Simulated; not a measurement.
# Atomic calculation, with input and output: Be³⁺

Be³⁺ (Z = 4, 1 electron) in the configuration 1s1. Computed at this level: Dirac Kohn-Sham, PBEsol, spin-unpolarised, spherical densities, point nucleus (the in-house radial solver).

**Input file**
```
Z 4
configuration 1s1
relativity Dirac
functional pbe_sol,pbe_sol
spin unpolarised
j_filling energy
nucleus point
c 137.035999084
```

Energies in input and log are in hartree, lengths in bohr.

Hardware: 1 CPU thread, shared host.

**Output**
```
1s1/2   1   1.0000          -6.78870796
Etot -7.739411532222403
Ekin 7.721843083793287
Encl -15.719783776301153
Eh 1.222393455203831
Exc -0.9638642949183668
err 1.943629338150764e-09
it 12
```

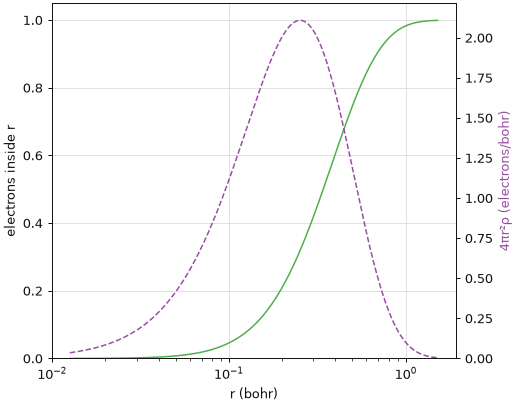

**Figure 1.** The number of electrons inside radius r (solid) and the radial density 4πr²ρ (dashed). The count levels off at 1 electrons. Half of them lie within 0.341 bohr, 90 % within 0.685 bohr and 99 % within 1.09 bohr. The radial density has a single maximum, so no shell boundary shows.

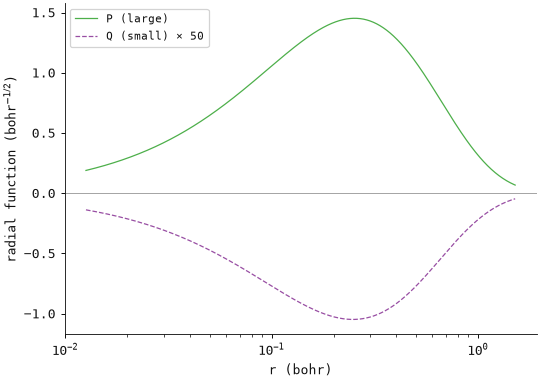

**Figure 2.** The large and small radial components of one occupied spinor. It is 1s1/2. The spinor has κ = −1: the large component has l = 0 and 0 radial nodes, the small one has l = 1. The small component carries 0.021 % of the norm; ⟨r⟩ = 0.384 bohr and the eigenvalue is −184.7 eV. The nodes of P give n − l − 1 and its extent picks the shell; Q has as many nodes as P for κ < 0 and one more for κ > 0.

**Key numbers**

| quantity | value |
| --- | --- |
| outcome | converged |
| total energy | −7.739412 hartree |
| kinetic energy | 7.721843 hartree |
| electron–nucleus energy | −15.719784 hartree |
| Hartree energy | 1.222393 hartree |
| exchange–correlation energy | −0.963864 hartree |
| radius at density 0.001 e/bohr³ | 1.27 bohr |
| SCF iterations | 12 |

The run behind this took 0.01 s (wall time) on one thread (processor not recorded).
